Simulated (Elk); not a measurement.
**How CdTe absorbs and reflects light**

Aim: the dielectric function of CdTe, and the optical constants that follow from it. The cell comes from an older database entry, whose edges can differ from later determinations, mostly by under a per cent.

Main program and level: Elk 11.2.3 (patched build); DFT, PBE, all-electron APW+lo, Dirac cores, scalar-relativistic bands, independent-particle optical response without local fields.

The database entry behind the starting cell differs from later determinations by our own check (an axis about 1.1 % short against later determinations), so it need not match the best structure at ambient conditions.

### 1. The starting structure

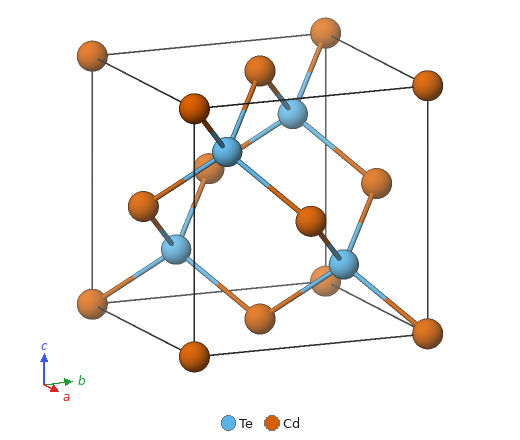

The starting structure, seen slightly off an axis (tellurium blue, cadmium orange). This picture shows the conventional cell, with its axes. Bonds to atoms that aren't drawn are left out. Some periodic images of atoms are drawn too.

### 2. Ground state

First the ground state: is it a metal or has it a gap?

This step: DFT, PBE, all-electron APW+lo, Dirac cores, scalar-relativistic bands, ground state (Elk 11.2.3 (patched build)).

elk.in reads:

```
tasks
  0
  120

xctype
  20

nempty
  10

lorbcnd
  .true.

rgkmax
  7.0

swidth
  0.0018375

maxscl
  100

epsengy
  1e-05

sppath
  './'

avec
  0.000000000000 6.056572229426 6.056572229426
  6.056572229426 0.000000000000 6.056572229426
  6.056572229426 6.056572229426 0.000000000000

atoms
  2
  'Te.in'
  1
  0.750000000000 0.750000000000 0.750000000000   0.000 0.000 0.000
  'Cd.in'
  1
  0.000000000000 0.000000000000 0.000000000000   0.000 0.000 0.000

ngridk
  8 8 8
```

The run is started by

```console
> OMP_NUM_THREADS=4 elk
```

Numbers of over 12 decimals in the logs are rounded to 6 here.

What it wrote:

```text
┌─────────────────────────┐
│ Elk code version 11.2.3 │
└─────────────────────────┘

All units are atomic (Hartree, Bohr, etc.)

┌─────────────────────────────────────────────────┐
│ Ground-state run starting from atomic densities │
└─────────────────────────────────────────────────┘

Lattice vectors :
   0.000000000       6.056572229       6.056572229
   6.056572229       0.000000000       6.056572229
   6.056572229       6.056572229       0.000000000

Reciprocal lattice vectors :
 -0.5187080306      0.5187080306      0.5187080306
  0.5187080306     -0.5187080306      0.5187080306
  0.5187080306      0.5187080306     -0.5187080306

Unit cell volume      :    444.3351787
Brillouin zone volume :   0.5582502249

Muffin-tin inner radius fraction :   0.1000000000E-01

Nuclei treated as point charges

Species : 1 (Te)
 parameters loaded from : Te.in
 name : tellurium
 nuclear charge    :   -52.00000000
 electronic charge :    52.00000000
 atomic mass :    232600.5708
 muffin-tin radius :    2.597572705
 number of radial points in muffin-tin :   1193
 inner part over the whole radius :   0.9994852896E-02
 number on inner part of muffin-tin    :    851
 approximate nuclear radius :   0.8944870508E-04
 number of mesh points to nuclear radius :    430
 atomic positions (lattice), magnetic fields (Cartesian) :
  1 :   0.00000000  0.00000000  0.00000000    0.00000000  0.00000000  0.00000000

Species : 2 (Cd)
 parameters loaded from : Cd.in
 name : cadmium
 nuclear charge    :   -48.00000000
 electronic charge :    48.00000000
 atomic mass :    204912.7176
 muffin-tin radius :    2.597572705
 number of radial points in muffin-tin :   1193
 inner part over the whole radius :   0.9975374582E-02
 number on inner part of muffin-tin    :    850
 approximate nuclear radius :   0.8708852602E-04
 number of mesh points to nuclear radius :    426
 atomic positions (lattice), magnetic fields (Cartesian) :
  1 :   0.25000000  0.25000000  0.25000000    0.00000000  0.00000000  0.00000000

Total number of atoms per unit cell :    2
Total muffin-tin volume :    146.8323473
 ratio of muffin-tin to unit cell volume :   0.3304540228

Spin treatment :
 spin-unpolarised

Number of Bravais lattice symmetries :   48
Number of crystal symmetries         :   24
Crystal has no inversion symmetry
Complex Hermitian eigensolver will be used

k-point grid :      8     8     8
k-point offset :    0.000000000       0.000000000       0.000000000
k-point set is reduced with full crystal symmetry group
Total number of k-points :       43

Muffin-tin radius times maximum |G+k| :    7.000000000
 using average radius
Maximum |G+k| for APW functions       :    2.694823512
Maximum (1/2)|G+k|²                   :    3.631036880
Maximum |G| for potential and density :    12.00000000
Constant for pseudocharge density :    8
 order of it for each species :   15  15
 order of it for pair densities of each species (exact exchange by exxq0 0: 15) :   10  10
Radial integration step length :    1

G-vector grid sizes :     35    35    35
Number of G-vectors :    12939

Maximum angular momentum used for
 APW functions            :    8
 outer part of muffin-tin :    6
 inner part of muffin-tin :    2

Total nuclear charge    :   -100.0000000
Total core charge       :    66.00000000
Total valence charge    :    34.00000000
Total excess charge     :    0.000000000
Total electronic charge :    100.0000000

Effective Wigner radius, rₛ :    1.019860323

Number of empty states         :     20
Total number of valence states :     38
Total number of core states    :     66

Conduction state local-orbitals added automatically
Third-order local-orbitals added for an l without core states : F
Total number of local-orbitals :    130

Exchange-correlation functional :     20     0     0
 Perdew-Burke-Ernzerhof, Phys. Rev. Lett. 77, 3865 (1996)
 gradient requirement :    1
 generalised gradient approximation (GGA)

Smearing type :    3
 Fermi-Dirac
Smearing width :   0.1837500000E-02
Effective electronic temperature (K) :    580.2366081

Mixing type :    3
 Broyden mixing, J. Phys. A: Math. Gen. 17, L317 (1984)

Kohn-Sham potential initialised from atomic data

┌──────────────────────────────┐
│ Self-consistent loop started │
└──────────────────────────────┘

┌─────────────────┐
│ Loop number : 1 │
└─────────────────┘

Energies :
 Fermi                       :     0.39208850315610E-01
 sum of occupied eigenvalues :     -7503.9394057531
 electron kinetic            :      13054.299724578
 core electron kinetic       :      12702.271057734
 Coulomb                     :     -25116.766970730
 Coulomb potential           :     -20119.922872887
 nuclear-nuclear             :     -1113.0162661752
 electron-nuclear            :     -27909.559762949
 Hartree                     :      3905.8090583944
 Madelung                    :     -15056.805534286
 xc potential                :     -438.31625744411
 exchange                    :     -325.50182544297
 correlation                 :     -5.383466
 electron entropic           :    -0.48175816597623E-08
 total energy                :     -12393.352537292

Density of states at Fermi energy :   0.1129063134E-03
 (states/Hartree/unit cell)

Estimated indirect band gap :   0.4124292513E-01
 from k-point 1 to k-point 1
Estimated direct band gap   :   0.4124292513E-01
 at k-point 1

Charges :
 core                        :    66.00000000
 valence                     :    34.00000000
 interstitial                :    3.305404757
 muffin-tins (core leakage)
  species : 1 (Te)
   atom 1                    :    50.14217575     (  0.4117518770E-03)
  species : 2 (Cd)
   atom 1                    :    46.55241949     (  0.2575269811E-03)
 total in muffin-tins        :    96.69459524
 total calculated charge     :    99.99919540
 total charge                :    100.0000000
 error                       :   0.8045988164E-03

┌─────────────────┐
│ Loop number : 2 │
└─────────────────┘

Energies :
 Fermi                       :     0.40086676471460E-01
 sum of occupied eigenvalues :     -7503.8785991410
 electron kinetic            :      13054.198696617
 core electron kinetic       :      12702.168733133
 Coulomb                     :     -25116.798417330
 Coulomb potential           :     -20119.886291879
 nuclear-nuclear             :     -1113.0162661752
 electron-nuclear            :     -27909.658155031
 Hartree                     :      3905.8760038760
 Madelung                    :     -15056.855271391
 xc potential                :     -438.19100387910
 exchange                    :     -325.50434722449
 correlation                 :     -5.383510
 electron entropic           :    -0.49897387397041E-08
 total energy                :     -12393.487577928

Density of states at Fermi energy :   0.1172952259E-03
 (states/Hartree/unit cell)

Estimated indirect band gap :   0.4110294114E-01
 from k-point 1 to k-point 1
Estimated direct band gap   :   0.4110294114E-01
 at k-point 1

Charges :
 core                        :    66.00000000
 valence                     :    34.00000000
 interstitial                :    3.304811480
 muffin-tins (core leakage)
  species : 1 (Te)
   atom 1                    :    50.14010852     (  0.4118007918E-03)
  species : 2 (Cd)
   atom 1                    :    46.55508000     (  0.2572750370E-03)
 total in muffin-tins        :    96.69518852
 total calculated charge     :    99.99919570
 total charge                :    100.0000000
 error                       :   0.8043008974E-03

RMS change in Kohn-Sham potential (target) :   0.1265417589     (  0.1000000000E-05)
Absolute change in total energy (target)   :   0.1350406360     (  0.1000000000E-04)

[... 14 loops left out ...]

┌──────────────────┐
│ Loop number : 17 │
└──────────────────┘

Energies :
 Fermi                       :     0.140669
 sum of occupied eigenvalues :     -7494.6016335276
 electron kinetic            :      13055.252697265
 core electron kinetic       :      12701.575253614
 Coulomb                     :     -25117.226683608
 Coulomb potential           :     -20117.919134657
 nuclear-nuclear             :     -1113.0162661752
 electron-nuclear            :     -27912.388617784
 Hartree                     :      3908.1782003521
 Madelung                    :     -15058.267116279
 xc potential                :     -431.93519613622
 exchange                    :     -325.58600636523
 correlation                 :     -5.385048
 electron entropic           :    -0.58213455971802E-07
 total energy                :     -12392.945040332

Density of states at Fermi energy :   0.1741335243E-02
 (states/Hartree/unit cell)

Estimated indirect band gap :   0.3120816523E-01
 from k-point 1 to k-point 1
Estimated direct band gap   :   0.3120816523E-01
 at k-point 1

Charges :
 core                        :    66.00000000
 valence                     :    34.00000000
 interstitial                :    3.268104820
 muffin-tins (core leakage)
  species : 1 (Te)
   atom 1                    :    50.05191031     (  0.4090743138E-03)
  species : 2 (Cd)
   atom 1                    :    46.67998486     (  0.2474706791E-03)
 total in muffin-tins        :    96.73189518
 total calculated charge     :    99.99922378
 total charge                :    100.0000000
 error                       :   0.7762185556E-03

RMS change in Kohn-Sham potential (target) :   0.4692087675E-08 (  0.1000000000E-05)
Absolute change in total energy (target)   :   0.2583205060E-05 (  0.1000000000E-04)

Convergence targets achieved

┌──────────────────┐
│ Loop number : 18 │
└──────────────────┘

Energies :
 Fermi                       :     0.140669
 sum of occupied eigenvalues :     -7494.6016337508
 electron kinetic            :      13055.252697060
 core electron kinetic       :      12701.575253383
 Coulomb                     :     -25117.226683546
 Coulomb potential           :     -20117.919134653
 nuclear-nuclear             :     -1113.0162661752
 electron-nuclear            :     -27912.388617686
 Hartree                     :      3908.1782003155
 Madelung                    :     -15058.267116219
 xc potential                :     -431.93519615843
 exchange                    :     -325.58600636252
 correlation                 :     -5.385048
 electron entropic           :    -0.58213443470379E-07
 total energy                :     -12392.945040473

Density of states at Fermi energy :   0.1741334827E-02
 (states/Hartree/unit cell)

Estimated indirect band gap :   0.3120816611E-01
 from k-point 1 to k-point 1
Estimated direct band gap   :   0.3120816611E-01
 at k-point 1

Charges :
 core                        :    66.00000000
 valence                     :    34.00000000
 interstitial                :    3.268104825
 muffin-tins (core leakage)
  species : 1 (Te)
   atom 1                    :    50.05191032     (  0.4090743143E-03)
  species : 2 (Cd)
   atom 1                    :    46.67998486     (  0.2474706785E-03)
 total in muffin-tins        :    96.73189518
 total calculated charge     :    99.99922378
 total charge                :    100.0000000
 error                       :   0.7762185585E-03

┌──────────────────────────────┐
│ Self-consistent loop stopped │
└──────────────────────────────┘

Warning : core states of species 1 leak from the muffin-tin :   0.4090743143E-03

Warning : core states of species 2 leak from the muffin-tin :   0.2474706785E-03

Wrote STATE.OUT
```

It took 14 s on 4 threads of Intel Xeon Platinum 8488C (Sapphire Rapids), shared host; peak memory 0.13 GiB.

This step gave:

| Item | Value |
| --- | --- |
| total energy | -12393 Ha |
| Fermi energy | 3.828 eV |
| DOS at the Fermi level | 6.40e-5 states/eV/cell |
| gap on the k-mesh | 0.8492 eV |
| direct gap on the mesh | 0.8492 eV |

There is a gap, 0.85 eV on this mesh (points off the mesh can give less), so no carriers' term is needed.

### 3. Independent particles

The spectrum is a sum over vertical transitions between filled and empty bands at the fixed density, so many empty bands are needed.

This step: DFT, PBE, all-electron APW+lo, Dirac cores, scalar-relativistic bands, independent-particle optical response without local fields (Elk 11.2.3 (patched build)).

Edit elk.in of step 2 so:

```diff
@@ -1,4 +1,6 @@
 tasks
-  0
-  120
+  121
+
+optcomp
+  1 1
 
@@ -17,9 +19,7 @@
 swidth
-  0.0018375
+  0.0055124
 
-maxscl
-  100
-
-epsengy
-  1e-05
+wplot
+  400 100 0
+  0.0 0.51449
```

The run is started by

```console
> OMP_NUM_THREADS=4 elk
```

What it wrote:

```text
┌─────────────────────────────────┐
│ Elk code version 11.2.3 started │
└─────────────────────────────────┘

Info(readinput): the functional depends on the density's gradient
 muffin-tin radial points multiplied by    2.00000
 (not where nrmtscf is given)

┌────────────────────┐
│ Current task : 121 │
└────────────────────┘
Info(checkmt): changed muffin-tin radius of species 1 (Te) from   2.6000 to   2.5976
Info(checkmt): changed muffin-tin radius of species 2 (Cd) from   2.6000 to   2.5976

Info(findsymcrys): atomic basis shift (lattice) :
  0.2500000000      0.2500000000      0.2500000000
See GEOMETRY.OUT for new atomic positions

Info(dielectric):
 dielectric tensor written to EPSILON_ij.OUT
 optical conductivity written to SIGMA_ij.OUT
 for components
  i = 1, j = 1

┌──────────────────┐
│ Elk code stopped │
└──────────────────┘
```

Wall time 0.96 s (4 threads); peak memory 0.05 GiB.

This step gave:

* electronic dielectric constant ε∞, mean over x, y and z (by symmetry where fewer were run): 10.22

The Im ε, E ∥ x has structure finer than the step of the table below, so its rows give means over 0.5 eV, whole bins alone (the curve runs from 0 to 14.0 eV). Peaks (eV: height): 0.84: 4.58, 1.89: 5.09, 2.59: 10.2, 3.43: 10.00, 4.48: 17.3, 5.53: 11.0.

Sum at mesh points, not converged in k; values under the direct gap are tails of Lorentzian lines. Im ε, E ∥ x against photon energy; means over each step:

| photon energy (eV) | Im ε, E ∥ x |
| --- | --- |
| 0.5 | 1.05 |
| 1.0 | 2.64 |
| 1.5 | 1.48 |
| 2.0 | 3.66 |
| 2.5 | 7.34 |
| 3.0 | 5.59 |
| 3.5 | 8.80 |
| 4.0 | 7.68 |
| 4.5 | 14.6 |
| 5.0 | 8.25 |
| 5.5 | 10.5 |
| 6.0 | 6.74 |
| 6.5 | 5.73 |
| 7.0 | 4.27 |
| 7.5 | 2.78 |
| 8.0 | 2.35 |
| 8.5 | 1.89 |
| 9.0 | 1.50 |
| 9.5 | 1.13 |
| 10.0 | 1.33 |
| 10.5 | 0.969 |
| 11.0 | 0.886 |
| 11.5 | 0.929 |
| 12.0 | 0.708 |
| 12.5 | 0.657 |
| 13.0 | 0.759 |
| 13.5 | 0.780 |

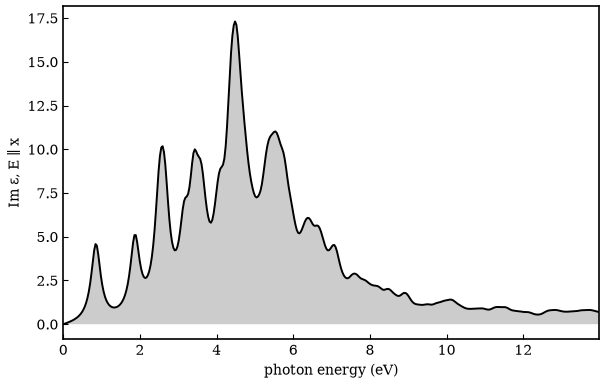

Im ε, E ∥ x, plotted against photon energy.

The reflectivity at normal incidence, E ∥ x has structure finer than the step of the table below, so its rows give means over 0.5 eV, whole bins alone (the curve runs from 0 to 14.0 eV). Peaks (eV: height): 2.52: 37.4, 3.43: 36.3, 4.58: 49.9, 5.95: 52.4, 7.24: 56.0, 9.10: 51.4, 10.43: 40.7.

Sum at mesh points, not converged in k. Reflectivity at normal incidence, E ∥ x against photon energy; means over each step:

| photon energy (eV) | reflectivity at normal incidence, E ∥ x (%) |
| --- | --- |
| 0.5 | 29.0 |
| 1.0 | 25.8 |
| 1.5 | 28.0 |
| 2.0 | 29.3 |
| 2.5 | 34.6 |
| 3.0 | 29.4 |
| 3.5 | 34.2 |
| 4.0 | 32.3 |
| 4.5 | 46.5 |
| 5.0 | 38.6 |
| 5.5 | 43.9 |
| 6.0 | 49.5 |
| 6.5 | 45.3 |
| 7.0 | 50.3 |
| 7.5 | 49.5 |
| 8.0 | 47.3 |
| 8.5 | 46.3 |
| 9.0 | 47.0 |
| 9.5 | 39.9 |
| 10.0 | 33.0 |
| 10.5 | 38.1 |
| 11.0 | 29.4 |
| 11.5 | 27.9 |
| 12.0 | 28.1 |
| 12.5 | 18.1 |
| 13.0 | 17.2 |
| 13.5 | 15.9 |

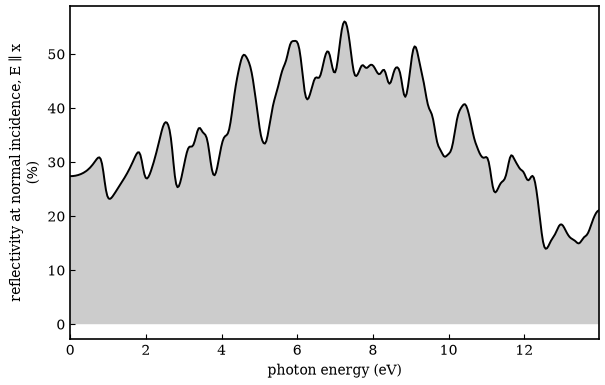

Reflectivity at normal incidence, E ∥ x against photon energy.

The loss function −Im 1/ε at q → 0, E ∥ x has structure finer than the step of the table below, so its rows give means over 1 eV, whole bins alone (the curve runs from 0 to 14.0 eV). Peaks (eV: height): 12.4: 1.80.

Sum at mesh points, not converged in k; values under the direct gap are tails of Lorentzian lines. Loss function −Im 1/ε at q → 0, E ∥ x against energy loss; means over each step:

| energy loss (eV) | loss function −Im 1/ε at q → 0, E ∥ x |
| --- | --- |
| 1 | 0.0209 |
| 2 | 0.0261 |
| 3 | 0.0575 |
| 4 | 0.0641 |
| 5 | 0.101 |
| 6 | 0.121 |
| 7 | 0.159 |
| 8 | 0.249 |
| 9 | 0.367 |
| 10 | 0.589 |
| 11 | 0.897 |
| 12 | 1.28 |
| 13 | 1.32 |

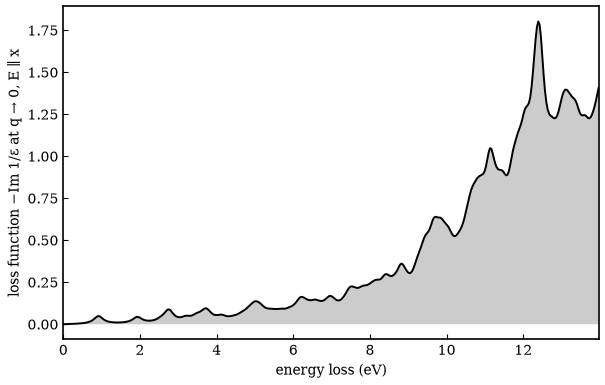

Loss function −Im 1/ε at q → 0, E ∥ x against energy loss.

From ε follow the optical constants at some laser and lamp lines:

| wavelength (nm) | n | k | R (%) | 1/α |
| --- | --- | --- | --- | --- |
| 1550 | 3.35 | 0.618 | 30.6 | 200 nm |
| 1064 | 2.91 | 0.204 | 24.1 | 415 nm |
| 800 | 3.28 | 0.207 | 28.5 | 308 nm |
| 633 | 3.06 | 0.679 | 27.8 | 74 nm |
| 450 | 2.65 | 1.188 | 28.1 | 30 nm |
| 405 | 3.29 | 0.852 | 31.2 | 38 nm |
| 248 | 1.94 | 1.897 | 36.6 | 10 nm |

Below the direct gap, k and the depth come from the tails of the Lorentzian lines, not from transitions.

Rows near the edge hang on the gap, which this functional as a rule makes too small, and phonon-assisted absorption is left out.

### 4. Outcome

* electronic dielectric constant ε∞, mean over x, y and z (by symmetry where fewer were run) (independent particles): 10.2

**Reading.** At this level (PBE, independent particles) CdTe has ε∞ = 10.2 and n = 3.35 at 1550 nm. On the mesh the gap is 0.85 eV and the least direct gap 0.85 eV. Excitons and phonon-assisted transitions are missing, and so are local fields; PBE gaps are as a rule too small, which pulls the onset down and ε∞ up. Spin-orbit coupling is left out although heavy atoms are present. The sum runs over mesh points 0.21 Å⁻¹ apart with no interpolation, so peaks are partly noise of the mesh; over so small a direct gap single mesh points weigh heavily, so ε∞, n and their changes from run to run can be far off.

[Machine, clock and banner lines and Python warnings are left out of the logs.]

[Logs are printed without paths, hosts, clocks, repeated set-up lines and the standing remarks that a program may print on its own settings, such as how far it seeks lower states.]

[Hosts, paths, dates, database ids (printed as entryN), source tags and the programs' standing remarks are cut or masked in the printed files.]
